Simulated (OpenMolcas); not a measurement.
**C4H6 (Bicyclo[1.1.0]butane): BHLYP/ANO-RCC-VDZ (DKH2)**

Aim: the energy change on altering one bond length of C4H6 (Bicyclo[1.1.0]butane) at BHLYP/ANO-RCC-VDZ (DKH2), from 2 runs. 

Program for the calculation: OpenMolcas 26.06.

**Experimental background.**

From NIST CCCBDB, for the gas: dipole moment 0.68 D.

How close the calculation comes is told below.

## (1) The system as given

C4H6: 10 atoms, total charge 0, spin state singlet. As SMILES, `C1C2CC12`. Geometry: relaxed at PBE0-D4/def2-TZVP.

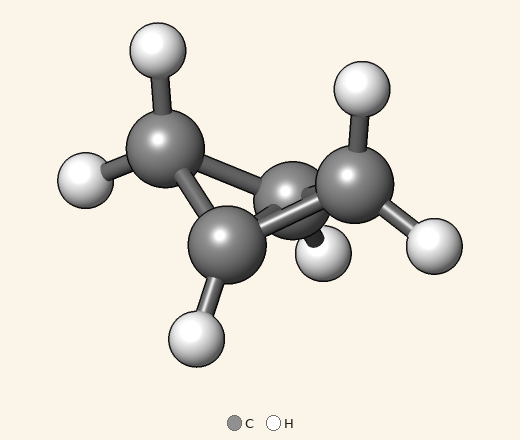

Viewed from a chosen angle; carbon grey, hydrogen white.

## (2) A single-point energy at BHLYP/ANO-RCC-VDZ (DKH2)

job.input

```
* C4H6 Kohn-Sham DFT

&GATEWAY
  COORD
  10
  angstrom
  C       -0.500360       0.926240      -0.506260
  C       -0.480080      -0.553570      -0.339790
  C        0.234320      -0.614330       0.965540
  C        0.762290       0.222750      -0.147350
  H       -0.581140       1.306650      -1.520300
  H       -0.999060       1.537560       0.247130
  H       -0.700790      -1.335320      -1.047900
  H       -0.206710      -0.123920       1.834450
  H        0.771970      -1.530770       1.190450
  H        1.699560       0.164700      -0.675970
  BASIS=ANO-RCC-VDZ
  GROUP=NoSym

&SEWARD
  GRIDINPUT
  Grid=Coarse
  End of Grid

&SCF
  KSDFT=HYB_GGA_XC_BHANDHLYP
  PRORBITALS=0
```

Launch:

```sh
export MOLCAS_MEM=1860
pymolcas job.input > job.log
```

What it wrote, cut to the lines that bear on the results:

```text
--- Start Module: gateway ---
[...]
--- Stop Module: gateway /rc=_RC_ALL_IS_WELL_ ---
--- Start Module: seward ---
[...]
      Basis functions           48
--- Stop Module: seward /rc=_RC_ALL_IS_WELL_ ---
[...]
--- Start Module: scf ---
[...]
       Convergence after   9 Iterations
[...]
::    Total KS-DFT energy                            -155.8679479532
[...]
      Total spin, S                                     0.0000000000
[...]
      Total electronic charge=   30.000000
      Total            charge=   -0.000000
[...]
      Dipole Moment (debye):
      Origin of the operator (angstrom)=    0.0033   -0.0038   -0.0057
                   X=  3.6404E-01               Y= -4.2695E-01               Z= -6.2861E-01           Total=  8.4260E-01
      Quadrupole Moment (debye*angstrom):
[...]
--- Stop Module: scf /rc=_RC_ALL_IS_WELL_ ---
[...]
```

Run time: 4.5 s. Hardware: 1 thread of Arm Neoverse V1, shared host; peak memory 0.38 GiB.

## (3) The distorted shape at the same level

job.inp

```
&gateway
  coord
  10
  angstrom
  C       -0.459969       0.736029       0.000777
  C       -0.439689      -0.743781       0.167247
  C        0.274711      -0.804541       1.472577
  C        0.802681       0.032539       0.359687
  H       -0.581140       1.306650      -1.520300
  H       -0.958669       1.347349       0.754167
  H       -0.660399      -1.525531      -0.540863
  H       -0.166319      -0.314131       2.341487
  H        0.812361      -1.720981       1.697487
  H        1.739951      -0.025511      -0.168933
  basis=ANO-RCC-VDZ
  group=NoSym

&seward
  gridinput
  Grid=Coarse
  End of Grid

&scf
  ksdft=HYB_GGA_XC_BHANDHLYP
  prorbitals=0
```

Launch:

```sh
export MOLCAS_MEM=1860
pymolcas job.inp > job.log
```

What it wrote, cut to the lines that bear on the results:

```text
--- Start Module: gateway ---
[...]
--- Stop Module: gateway /rc=_RC_ALL_IS_WELL_ ---
--- Start Module: seward ---
[...]
      Basis functions           48
--- Stop Module: seward /rc=_RC_ALL_IS_WELL_ ---
[...]
--- Start Module: scf ---
[...]
       Convergence after  10 Iterations
[...]
::    Total KS-DFT energy                            -155.7859137160
[...]
      Total spin, S                                     0.0000000000
[...]
      Total electronic charge=   30.000000
      Total            charge=   -0.000000
[...]
      Dipole Moment (debye):
      Origin of the operator (angstrom)=    0.0429   -0.1905    0.4919
                   X=  4.9734E-01               Y= -7.8293E-01               Z= -5.2898E-02           Total=  9.2905E-01
      Quadrupole Moment (debye*angstrom):
[...]
--- Stop Module: scf /rc=_RC_ALL_IS_WELL_ ---
[...]
```

It took 4.8 s on 1 thread of Arm Neoverse V1, shared host; peak memory 0.38 GiB.

## (4) Results

At BHLYP/ANO-RCC-VDZ (DKH2):

| quantity | value |
| --- | --- |
| first shape: total energy | -155.86795 Eh |
| first shape: dipole moment | 0.84 D |
| first shape: HOMO energy | -8.17 eV |
| first shape: LUMO energy | 1.16 eV |
| first shape: HOMO–LUMO gap | 9.33 eV |
| distorted shape: total energy | -155.78591 Eh |
| distorted shape: dipole moment | 0.93 D |
| distorted shape: HOMO energy | -8.33 eV |
| distorted shape: LUMO energy | 0.36 eV |
| distorted shape: HOMO–LUMO gap | 8.69 eV |
| energy change with the C1–H5 bond stretched from 1.086 to 1.629 Å | 2.232 eV |

**Reading.** With the C1–H5 bond stretched from 1.086 to 1.629 Å the energy rises by 2.23 eV (51 kcal/mol). The first shape isn't relaxed at this level, so the change isn't measured from a minimum. Mulliken charges (first shape) run from -0.14 on C1 to +0.09 on H6. Experiment gives 0.68 D for the dipole moment (NIST CCCBDB), so the computed value is 0.16 D (24 %) too high. Mulliken charges (distorted shape) run from -0.16 on C1 to +0.10 on H6; they depend strongly on the basis.
